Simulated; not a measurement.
# How fast a defect catches a hole: V_O(2) in Li₂Si₂O₅

An O vacancy (V_O(2)) in Li₂Si₂O₅ (Ccc2), in a supercell of 72 atoms. It takes up a hole and goes from charge 0 to +1, without light: the energy goes into the lattice (PBEsol curves).

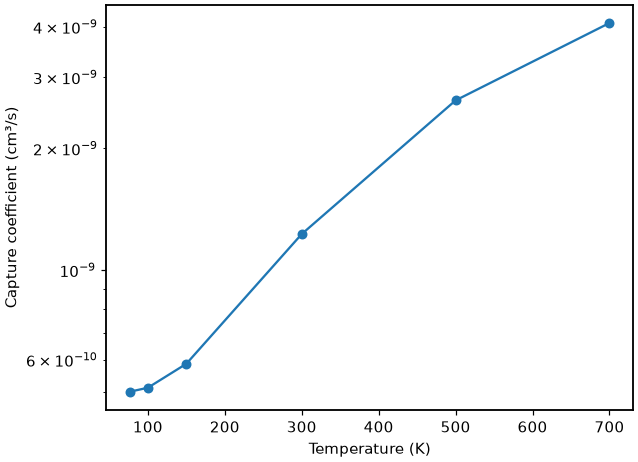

At 300 K the coefficient is 1.2 × 10⁻⁹ cm³/s. With 1 × 10¹⁵ such defects per cm³ a free hole would last about 8.1 × 10⁻⁷ s if nothing else caught it; capture with light isn't counted. From 77 to 700 K it changes by a factor of 8.2, upwards, as is usual for capture by vibrations. The rate allows for one effective coordinate of the defect and for a long-range polar vibration of the host, which can carry much of it. In PBEsol each capture sets 0.42 eV free, which goes into vibrations; as the gap is too small there, the true figure may well be larger. Such rates depend exponentially on the curves, so errors of a power of ten or more are common, and a semilocal functional misplaces the level.

Unless a measurement is named, the values are calculated.

Measured cost of this study's runs, whether or not they are used above, all on 4 threads of AMD EPYC 7R32 (Zen 2), shared host:

| run | level | formula | atoms | charge | k-mesh | cutoff | runs | wall time |
| --- | --- | --- | --- | --- | --- | --- | --- | --- |
| DFPT phonons | PBEsol | Li2Si2O5 | 18 | 0 | 5×5×5 | 420 eV | 1 | 8.9 min |
| SCF | PBEsol | Li2Si2O5 | 18 | 0 | 5×5×6 | 420 eV | 1 | 7 s |
| SCF | PBEsol | Li2Si2O5 | 72 | 0 | 1×1×1 | 420 eV | 1 | 2.9 s |
| relaxation of atoms | PBEsol | Li2Si2O5 | 72 | 0 | 1×1×1 | 420 eV | 2 | 15 to 23 s each |
| relaxation of atoms | PBEsol, spin-polarised | Li16Si16O39 | 71 | +1 | 1×1×1 | 420 eV | 1 | 1.7 min |
| relaxation of atoms | PBEsol | Li16Si16O39 | 71 | 0 | 1×1×1 | 420 eV | 1 | 37 s |
| relaxation of atoms | PBEsol | Li2Si2O5 | 18 | 0 | 2×2×1 | 420 eV | 1 | 3.8 s |
| SCF and fields at the nuclei, from a saved state | PBEsol, spin-polarised | Li16Si16O39 | 71 | +1 | 1×1×1 | 420 eV | 1 | 14 s |
| SCF, from a saved state | PBEsol | Li16Si16O39 | 71 | 0 | 1×1×1 | 420 eV to 820 eV | 11 | 3 to 17 s each |
| SCF and bands | PBEsol | Li2Si2O5 | 18 | 0 | 2×2×1 to 5×5×6 | 420 eV | 2 | 40 to 77 s each |
| SCF, from a saved state | PBEsol, spin-polarised | Li16Si16O39 | 71 | +1 | 1×1×1 | 420 eV | 5 | 5.9 to 20 s each |
| SCF | PBEsol | Li16Si16O39 | 71 | 0 | 1×1×1 | 820 eV | 1 | 18 s |
| SCF and states at listed k-points, from a saved state | PBEsol | Li2Si2O5 | 18 | 0 | 5×5×6 | 420 eV | 1 | 8.3 s |
| capture-carriers (post-processing) | PBEsol | Li16Si16O39 | 71 | +1 | – | – | 1 | 0.35 s |

Each time is that of one step. Some steps read the files of earlier runs, which need not all be listed here.
